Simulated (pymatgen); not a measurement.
# Which form of KAuI₄O₁₂?

KAuI₄O₁₂ is shown here in two structures: triclinic P1 with a = 5.905 Å, b = 7.413 Å, c = 8.246 Å, α = 105.0°, β = 93.8° and γ = 112.4°, and monoclinic C2 with a = 13.733 Å, b = 5.687 Å, c = 8.515 Å and β = 109.0°; both cells were computed by DFT. Both patterns are computed, not measured: kinematic X-ray intensities for Cu Kα radiation (1.5418 Å) from 0° to 20°, with the atoms at rest and neutral spherical atoms. Lines under 2 % of the strongest are left out.

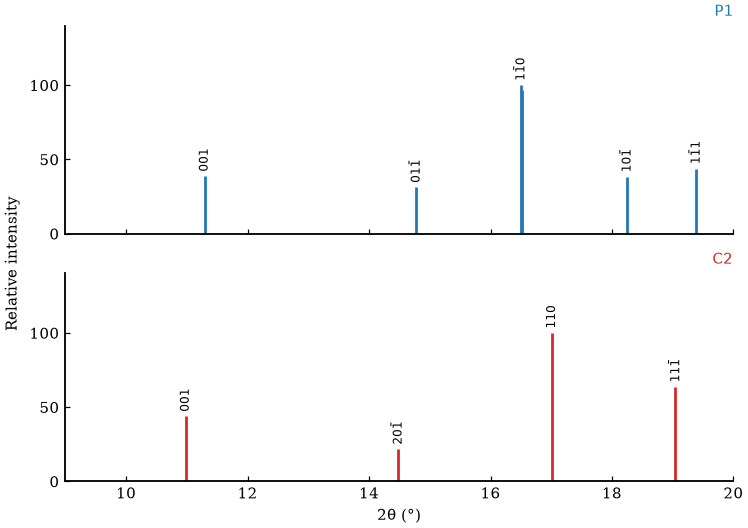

A line at 18.24° (38 %) points to P1: C2 has none within 0.6° of it. The P1 form takes 17.6 Å³ an atom, the C2 form 17.5 Å³. The simulation doesn't tell which of the two is stable.

Measured cost of the runs behind these results (pymatgen, X-ray powder pattern, KAuI4O12): 2 runs, 0.91 to 0.94 s each, on 1 thread of Intel Xeon 6975P-C (Granite Rapids), shared host.
